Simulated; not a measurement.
# Si: an axial (c/a) deformation path, part 2 of 2

This session takes Si and sets out to follow an axial (c/a) deformation at fixed volume.

DFT PBE+D3(BJ), scalar-relativistic, plane waves, PAW. Earlier steps stand in the parts before.

**15. Point ρ = 1.050**

This is Si in the hcp structure; at room conditions it is diamond.

Contents of input.yaml:

```yaml
crystal:
  lattice:
    - [2.5944576841, 0.0, 0.0]
    - [-1.297228842, 2.2468662634, 0.0]
    - [0.0, 0.0, 4.6580657519]
  atoms:
    - { symbol: Si, position: [0.3333333333, 0.6666666667, 0.25] }
    - { symbol: Si, position: [0.6666666667, 0.3333333333, 0.75] }
basis:
  ecutwfc: 420
kpoints:
  mp_grid: { grid: [30, 30, 16] }
hamiltonian:
  xc: pbe
  dispersion: d3bj
scf:
  occupations: { method: gaussian, width: 0.15 }
output:
  forces: true
  stress: true
  eigenvalues: true
  write_density: true
  write_potential: true
  elf: true
  volumetric_format: npy
```

Command:

```
$ dft run input.yaml --threads 1 --pin off --max-ram 2560MiB --backend cpu --events-out ev --progress --plain --runs-dir out
```

Log (excerpt; [...] marks lines left out):

```text
Warning: RAYON_NUM_THREADS=1 ignored (pool sized by the plan → 1); use --threads N
[...]
Pseudopotentials: kind: paw
Pseudopotential: Si, paw, valence charge 4, recommended cutoff 420 eV (normal), Si.paw
Functional definition: PBE
[...]
Crystal: 2 atoms, lattice volume = 27.154 Å³
Basis set: ecut = 420 eV, 549 PW (Γ), exchange–correlation on 36×36×64 points (8 copies of the dense FFT grid, shifted against one another)
Bands: 8, of which v1, the nominal top of the filled ones, is band 4 counted from 1 (3 counted from 0)
Symmetry: 24 space group operations
Space group: P63/mmc (ITA 194), of the structure as read, at distance tolerance 3.0e-5 Å
k-points: 819 of 14400
[...]
SCF iter   1: F=—  HF=-1271.491374 eV  |F-HF|=—  |Δ(HF+E_count)|=         —  Δρ=3.26e-3  dr2=1.65e-3  ethr=1.77e-3  ⟨swp⟩=5.0  Hψ=48584  notcnv=0
[...]
SCF iter   6: F=-1271.491703 eV  HF=-1271.491703 eV  |F-HF|=0.00e0  |Δ(HF+E_count)|=  2.50e-11  Δρ=5.37e-8  dr2=4.20e-13  ethr=1.00e-12  ⟨swp⟩=4.8  Hψ=29440  notcnv=0
[...]
SCF converged after 6 iterations
Free energy (F): -1271.491703 eV
[...]
E sigma→0 (E₀):  -1271.487336 eV
Entropy (-TS):   -0.008735 eV (-4.367 meV/atom)
Fermi energy:    11.627591 eV
[...]
--- Forces (eV/Å), atoms counted from 1 ---
  atom   1  Si     0.00000000     0.00000000     0.00000000
  atom   2  Si    -0.00000000    -0.00000000    -0.00000000
[...]
--- Stress (GPa, compression-positive) ---
        2.017936       0.000000       0.000000
        0.000000       2.017936      -0.000000
        0.000000      -0.000000      -2.749558
  P = ⅓ Tr σ = 0.4288 GPa (4.288 kbar)
--- Band table (eV; the first three rows and the last of 819) ---
  k-point 0: bands = ["-3.4476", "2.4673", "3.8724", "20.9577", "21.4774", "21.9907", "21.9907", "22.9335"]
[...]
```

Run time: 11 s. Hardware: 1 thread of Intel Xeon at 2.70GHz, shared host; peak memory 0.47 GiB.

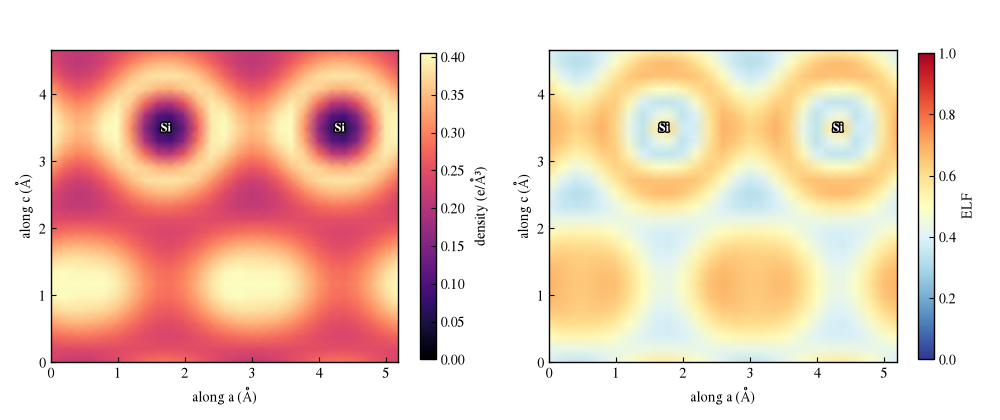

Density (left) and ELF (right) in a lattice plane of the grid's cell (edges 2.59 and 4.66 Å, at 0.333 of the third edge), which holds Si. Only atoms in the plane are labelled. Both are smooth fields of the valence electrons: close to the nuclei they are not physical.

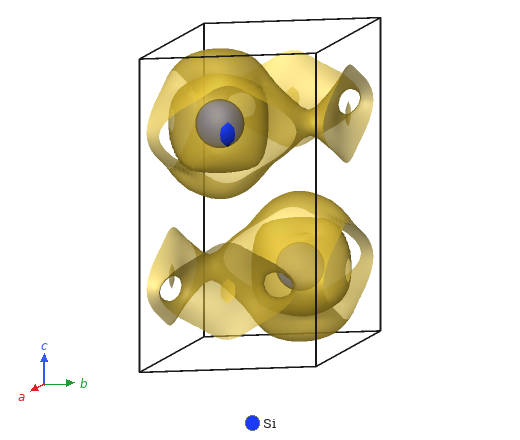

Surface of ELF = 0.61, drawn in one cell.

Outside the cores ELF peaks at 0.71 on the Si–Si line, 1.0 Å from Si; 0.67 beside Si, off the lines to its neighbours, 1.0 Å from Si; 0.67 in the shell around Si, 0.9 Å from Si.

**16. Variant: xc r2scan, preconditioner kerker**

Edit input.yaml of step 15 so:

```diff
@@ -13,3 +13,3 @@
 hamiltonian:
-  xc: pbe
+  xc: r2scan
   dispersion: d3bj
@@ -17,9 +17,6 @@
   occupations: { method: gaussian, width: 0.15 }
+  mixing: { preconditioner: kerker }
 output:
   forces: true
+  eigenvalues: true
   stress: true
-  eigenvalues: true
-  write_density: true
-  write_potential: true
-  elf: true
-  volumetric_format: npy
```

Command:

```
$ dft run input.yaml --threads 1 --pin off --max-ram 2560MiB --backend cpu --events-out ev --progress --plain --runs-dir out
```

Log (excerpt; [...] marks lines left out):

```text
Warning: basis.ecutwfc = 420 eV is below the records' recommended 500 eV, and the density's cutoff is lower with it unless basis.ecutrho_ratio is high enough to keep the records' density cutoff: compare with a run at a higher cutoff
Warning: the engine holds no damping parameters fitted to this dispersion correction and functional, so the run takes those fitted to r2scan beside the three-body term, which d3bj leaves out (hamiltonian.dispersion, under Limitations)
Warning: RAYON_NUM_THREADS=1 ignored (pool sized by the plan → 1); use --threads N
[...]
[... 1 set-up line as earlier in the session ...]
Pseudopotential: Si, paw, valence charge 4, recommended cutoff 500 eV (meta_gga), Si.paw
Functional definition: r2SCAN
[...]
Crystal: 2 atoms, lattice volume = 27.154 Å³
Basis set: ecut = 420 eV, 549 PW (Γ), exchange–correlation on 72×72×128 points (64 copies of the dense FFT grid, shifted against one another)
Bands: 8, of which v1, the nominal top of the filled ones, is band 4 counted from 1 (3 counted from 0)
[... 2 set-up lines as earlier in the session ...]
k-points: 819 of 14400
[...]
SCF iter   1: F=—  HF=-1277.149904 eV  |F-HF|=—  |Δ(HF+E_count)|=         —  Δρ=7.46e-3  dr2=1.32e-2  dr2_τ=1.10e-2  ethr=1.77e-3  ⟨swp⟩=5.0  Hψ=50719  notcnv=0
[...]
SCF iter   6: F=-1277.174672 eV  HF=-1277.174672 eV  |F-HF|=2.71e-7  |Δ(HF+E_count)|=   1.98e-6  Δρ=2.18e-5  dr2=8.74e-8  dr2_τ=1.30e-9  ethr=1.25e-9  ⟨swp⟩=4.3  Hψ=30112  notcnv=0
[...]
SCF converged after 6 iterations
Free energy (F): -1277.174672 eV
[...]
E sigma→0 (E₀):  -1277.170607 eV
Entropy (-TS):   -0.008130 eV (-4.065 meV/atom)
Fermi energy:    11.692895 eV
[...]
--- Forces (eV/Å), atoms counted from 1 ---
  atom   1  Si     0.00000000     0.00000000     0.00000000
  atom   2  Si    -0.00000000    -0.00000000    -0.00000000
[...]
--- Stress (GPa, compression-positive) ---
        0.085865       0.000000       0.000000
        0.000000       0.085865      -0.000000
        0.000000      -0.000000      -3.490607
  P = ⅓ Tr σ = -1.1063 GPa (-11.063 kbar)
--- Band table (eV; the first three rows and the last of 819) ---
  k-point 0: bands = ["-4.3338", "2.0274", "3.3496", "21.6772", "22.0771", "22.7960", "22.7960", "23.6656"]
[...]
```

It took 13 s on 1 thread of Intel Xeon at 2.70GHz, shared host; peak memory 0.53 GiB.

| run | ending | energy change | pressure (GPa) | gap (eV) | force (eV/Å) | cycles | time |
| --- | --- | --- | --- | --- | --- | --- | --- |
| step 15 | converged | - | 0.4 | 0.00 | 0.00 | 6 | 11 s |
| variant | converged | not comparable | -1.1 | 0.00 | 0.00 | 6 | 13 s |

A change of functional puts the total energy on another scale; the pressure goes from 0.4 to -1.1 GPa. The cutoff is under what these potentials recommend, as the log warns, so basis error is mixed in.

**17. At ρ = 0.800**

Edit input.yaml of step 15 so:

```diff
@@ -2,5 +2,5 @@
   lattice:
-    - [2.5944576841, 0.0, 0.0]
-    - [-1.297228842, 2.2468662634, 0.0]
-    - [0.0, 0.0, 4.6580657519]
+    - [2.8406192712, 0.0, 0.0]
+    - [-1.4203096356, 2.4600484514, 0.0]
+    - [0.0, 0.0, 3.8857310695]
   atoms:
@@ -21,5 +21 @@
   eigenvalues: true
-  write_density: true
-  write_potential: true
-  elf: true
-  volumetric_format: npy
```

Command:

```
$ dft run input.yaml --threads 1 --pin off --max-ram 2560MiB --backend cpu --events-out ev --progress --plain --runs-dir out
```

Log (excerpt; [...] marks lines left out):

```text
Warning: RAYON_NUM_THREADS=1 ignored (pool sized by the plan → 1); use --threads N
[...]
[... 3 set-up lines as earlier in the session ...]
[...]
Crystal: 2 atoms, lattice volume = 27.154 Å³
Basis set: ecut = 420 eV, 529 PW (Γ), exchange–correlation on 40×40×54 points (8 copies of the dense FFT grid, shifted against one another)
Bands: 8, of which v1, the nominal top of the filled ones, is band 4 counted from 1 (3 counted from 0)
[... 2 set-up lines as earlier in the session ...]
k-points: 819 of 14400
[...]
SCF iter   1: F=—  HF=-1271.386470 eV  |F-HF|=—  |Δ(HF+E_count)|=         —  Δρ=3.01e-3  dr2=1.20e-3  ethr=1.77e-3  ⟨swp⟩=5.1  Hψ=49853  notcnv=0
[...]
SCF iter   6: F=-1271.386964 eV  HF=-1271.386964 eV  |F-HF|=1.36e-12  |Δ(HF+E_count)|=  2.80e-10  Δρ=1.28e-7  dr2=2.87e-12  ethr=2.23e-12  ⟨swp⟩=1.7  Hψ=22427  notcnv=0
[...]
SCF converged after 6 iterations
Free energy (F): -1271.386964 eV
[...]
E sigma→0 (E₀):  -1271.381676 eV
Entropy (-TS):   -0.010576 eV (-5.288 meV/atom)
Fermi energy:    11.553564 eV
[...]
--- Forces (eV/Å), atoms counted from 1 ---
  atom   1  Si    -0.00000000    -0.00000000    -0.00000000
  atom   2  Si     0.00000000     0.00000000     0.00000000
[...]
--- Stress (GPa, compression-positive) ---
        1.535870       0.000000       0.000000
        0.000000       1.535870       0.000000
        0.000000       0.000000       8.005885
  P = ⅓ Tr σ = 3.6925 GPa (36.925 kbar)
--- Band table (eV; the first three rows and the last of 819) ---
  k-point 0: bands = ["-3.4774", "5.3856", "6.5639", "17.1484", "17.1484", "19.1891", "19.1891", "21.7282"]
[...]
```

Run time: 8 s. Hardware: 1 thread of Intel Xeon at 2.70GHz, shared host; peak memory 0.49 GiB.

**18. Changed: occupations.method methfessel_paxton, occupations.width 0.1, preconditioner kerker**

Edit input.yaml of step 17 so:

```diff
@@ -16,6 +16,7 @@
 scf:
-  occupations: { method: gaussian, width: 0.15 }
+  occupations: { method: methfessel_paxton, width: 0.1 }
+  mixing: { preconditioner: kerker }
 output:
   forces: true
+  eigenvalues: true
   stress: true
-  eigenvalues: true
```

Command:

```
$ dft run input.yaml --threads 1 --pin off --max-ram 2560MiB --backend cpu --events-out ev --progress --plain --runs-dir out
```

Log (excerpt; [...] marks lines left out):

```text
Warning: RAYON_NUM_THREADS=1 ignored (pool sized by the plan → 1); use --threads N
[...]
[... 3 set-up lines as earlier in the session ...]
[...]
Crystal: 2 atoms, lattice volume = 27.154 Å³
Basis set: ecut = 420 eV, 529 PW (Γ), exchange–correlation on 40×40×54 points (8 copies of the dense FFT grid, shifted against one another)
Bands: 8, of which v1, the nominal top of the filled ones, is band 4 counted from 1 (3 counted from 0)
[... 2 set-up lines as earlier in the session ...]
k-points: 819 of 14400
[...]
SCF iter   1: F=—  HF=-1271.381019 eV  |F-HF|=—  |Δ(HF+E_count)|=         —  Δρ=3.04e-3  dr2=1.24e-3  ethr=1.77e-3  ⟨swp⟩=5.1  Hψ=51298  notcnv=0
[...]
SCF iter   5: F=-1271.381499 eV  HF=-1271.381499 eV  |F-HF|=2.19e-10  |Δ(HF+E_count)|=   2.43e-8  S|Δr|=    0.00e0  Δρ=2.00e-6  dr2=6.69e-10  ethr=1.25e-9  ⟨swp⟩=4.0  Hψ=19374  notcnv=0
[...]
SCF converged after 5 iterations
Stability not checked: this state was not tested for a lower state beside it, because cold or Methfessel-Paxton smearing, or corrected tetrahedra, fill the levels in a way that the test cannot read (fill_not_monotonic; see scf.lower_state_search)
Free energy (F): -1271.381499 eV
[...]
E sigma→0 (E₀):  -1271.381443 eV
Entropy (-TS):   -0.000227 eV (-0.113 meV/atom)
Fermi energy:    11.550030 eV
[...]
--- Forces (eV/Å), atoms counted from 1 ---
  atom   1  Si     0.00000000    -0.00000000    -0.00000000
  atom   2  Si     0.00000000     0.00000000     0.00000000
[...]
--- Stress (GPa, compression-positive) ---
        1.633007       0.000000       0.000000
        0.000000       1.633007       0.000000
        0.000000       0.000000       7.655254
  P = ⅓ Tr σ = 3.6404 GPa (36.404 kbar)
--- Band table (eV; the first three rows and the last of 819) ---
  k-point 0: bands = ["-3.4774", "5.3857", "6.5637", "17.1483", "17.1483", "19.1891", "19.1891", "21.7282"]
[...]
```

It took 12 s on 1 thread of Intel Xeon at 2.70GHz, shared host; peak memory 0.48 GiB.

| run | ending | energy change | pressure (GPa) | gap (eV) | force (eV/Å) | cycles | time |
| --- | --- | --- | --- | --- | --- | --- | --- |
| step 17 | converged | 0 | 3.7 | 0.00 | 0.00 | 6 | 8 s |
| variant | converged | +0.1 meV/atom (σ→0) | 3.6 | 0.00 | 0.00 | 5 | 12 s |

Changing the smearing and mixing hardly moves the energy: +0.1 meV/atom. Cost: 5 SCF cycles against 6, 12 s against 8 s.

**19. At ρ = 1.300**

Edit input.yaml of step 17 so:

```diff
@@ -2,5 +2,5 @@
   lattice:
-    - [2.8406192712, 0.0, 0.0]
-    - [-1.4203096356, 2.4600484514, 0.0]
-    - [0.0, 0.0, 3.8857310695]
+    - [2.4161760434, 0.0, 0.0]
+    - [-1.2080880217, 2.0924698336, 0.0]
+    - [0.0, 0.0, 5.3708330175]
   atoms:
```

Command:

```
$ dft run input.yaml --threads 1 --pin off --max-ram 2560MiB --backend cpu --events-out ev --progress --plain --runs-dir out
```

Log (excerpt; [...] marks lines left out):

```text
[...]
SCF converged after 6 iterations
Free energy (F): -1271.085492 eV
[...]
E sigma→0 (E₀):  -1271.081281 eV
Entropy (-TS):   -0.008421 eV (-4.211 meV/atom)
Fermi energy:    11.503351 eV
[...]
--- Forces (eV/Å), atoms counted from 1 ---
  atom   1  Si    -0.00000000     0.00000000     0.00000000
  atom   2  Si    -0.00000000    -0.00000000     0.00000000
[...]
--- Stress (GPa, compression-positive) ---
       20.637435       0.000000      -0.000000
        0.000000      20.637435      -0.000000
       -0.000000      -0.000000     -11.520058
  P = ⅓ Tr σ = 9.9183 GPa (99.183 kbar)
--- Band table (eV; the first three rows and the last of 819) ---
  k-point 0: bands = ["-3.7183", "-0.3775", "3.3699", "14.8489", "16.8953", "25.7501", "25.7501", "25.9065"]
[...]
```

Run time: 7.9 s. Hardware: 1 thread of Intel Xeon at 2.70GHz, shared host; peak memory 0.49 GiB.

**20. Variant: occupations.width 0.1, scf.algorithm direct_min**

Edit input.yaml of step 19 so:

```diff
@@ -16,6 +16,7 @@
 scf:
-  occupations: { method: gaussian, width: 0.15 }
+  occupations: { method: gaussian, width: 0.1 }
+  algorithm: direct_min
 output:
   forces: true
+  eigenvalues: true
   stress: true
-  eigenvalues: true
```

Command:

```
$ dft run input.yaml --threads 1 --pin off --max-ram 2560MiB --backend cpu --events-out ev --progress --plain --runs-dir out
```

Log (excerpt; [...] marks lines left out):

```text
Warning: RAYON_NUM_THREADS=1 ignored (pool sized by the plan → 1); use --threads N
[...]
[... 3 set-up lines as earlier in the session ...]
[...]
Crystal: 2 atoms, lattice volume = 27.154 Å³
Basis set: ecut = 420 eV, 503 PW (Γ), exchange–correlation on 36×36×72 points (8 copies of the dense FFT grid, shifted against one another)
Bands: 8, of which v1, the nominal top of the filled ones, is band 4 counted from 1 (3 counted from 0)
[... 2 set-up lines as earlier in the session ...]
k-points: 819 of 14400
[...]
SCF iter   1: F=—  HF=-1271.083558 eV  |F-HF|=—  |Δ(HF+E_count)|=         —  Δρ=4.47e-3  dr2=3.62e-3  ethr=1.77e-3  ⟨swp⟩=7.3  Hψ=33947  notcnv=1
[...]
SCF converged after 3 iterations
Stability not checked: this state was not tested for a lower state beside it, because a direct minimisation reached the state, and no test of it is asked (direct_minimisation; see scf.lower_state_search)
Free energy (F): -1271.083148 eV
[...]
E sigma→0 (E₀):  -1271.081258 eV
Entropy (-TS):   -0.003779 eV (-1.889 meV/atom)
Fermi energy:    11.502883 eV
[...]
--- Forces (eV/Å), atoms counted from 1 ---
  atom   1  Si    -0.00000000     0.00000000     0.00000000
  atom   2  Si     0.00000000    -0.00000000     0.00000000
[...]
--- Stress (GPa, compression-positive) ---
       20.675055       0.000000      -0.000000
        0.000000      20.675055      -0.000000
       -0.000000      -0.000000     -11.642450
  P = ⅓ Tr σ = 9.9026 GPa (99.026 kbar)
--- Band table (eV; the first three rows and the last of 819) ---
  k-point 0: bands = ["-3.7184", "-0.3779", "3.3701", "14.8488", "16.8953", "25.7498", "25.7498", "25.9063"]
[...]
```

Wall time 15 s (1 thread of Intel Xeon at 2.70GHz, shared host); peak memory 0.6 GiB.

| run | ending | energy change | pressure (GPa) | gap (eV) | force (eV/Å) | cycles | time |
| --- | --- | --- | --- | --- | --- | --- | --- |
| step 19 | converged | 0 | 9.9 | 0.00 | 0.00 | 6 | 7.9 s |
| variant | converged | 0.0 meV/atom (σ→0) | 9.9 | 0.00 | 0.00 | 3 | 15 s |

Changing the smearing and solver leaves the energy as it was (0.0 meV/atom). Cost: 3 SCF cycles against 6, 15 s against 7.9 s.

**21. All points together**

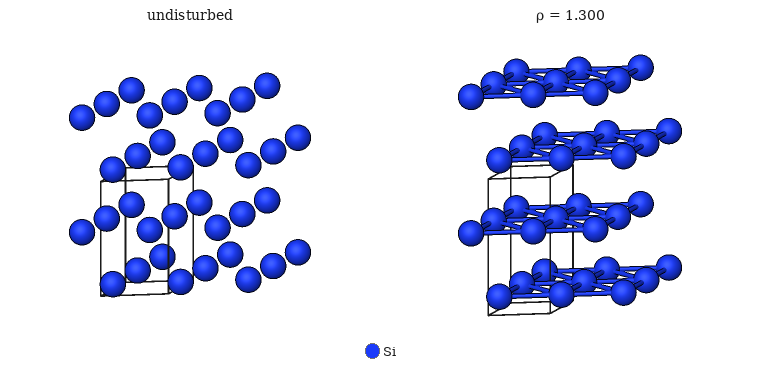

The undisturbed cell and the costliest point of the scan, at one scale, with neighbouring cells.

All points in order; energies are free energies above the reference cell:

| ρ | ΔE (meV/atom) | pressure (GPa) | space group |
| --- | --- | --- | --- |
| 0.800 | 60.2 | 3.7 | P6_3/mmc |
| 0.850 | 35.8 | 1.9 | P6_3/mmc |
| 0.920 | 9.7 | 0.2 | P6_3/mmc |
| 0.960 | 2.8 | -0.2 | P6_3/mmc |
| 1.000 | 0.0 | -0.1 | P6_3/mmc |
| 1.050 | 7.9 | 0.4 | P6_3/mmc |
| 1.100 | 25.8 | 1.5 | P6_3/mmc |
| 1.200 | 95.8 | 4.9 | P6_3/mmc |
| 1.300 | 211.0 | 9.9 | P6_3/mmc |

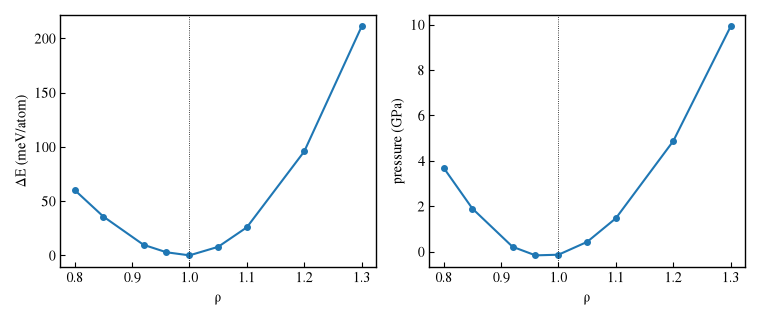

ΔE and pressure along the scan.

**22. Outcome**

What follows sums up all 2 parts.

| quantity | value |
| --- | --- |
| highest point | 211.0 meV/atom at ρ = 1.300 |
| step 3, run with eigensolver.kind davidson (against step 2) | 0.0 meV/atom |
| step 6, run with accuracy many (against step 5) | refused |
| step 10, run with mp_grid.grid [20, 20, 11] (against step 9) | -0.9 meV/atom |
| step 13, run with pseudopotentials.kind nc, spin_polarized true, spin_orbit true (against step 12) | refused |
| step 16, run with xc r2scan, preconditioner kerker (against step 15) | converged; the pressure goes from 0.4 to -1.1 GPa |
| step 18, run with occupations.method methfessel_paxton, occupations.width 0.1, preconditioner kerker (against step 17) | +0.1 meV/atom |

No sampled point lies below the undisturbed cell. No further minimum shows among the sampled points.
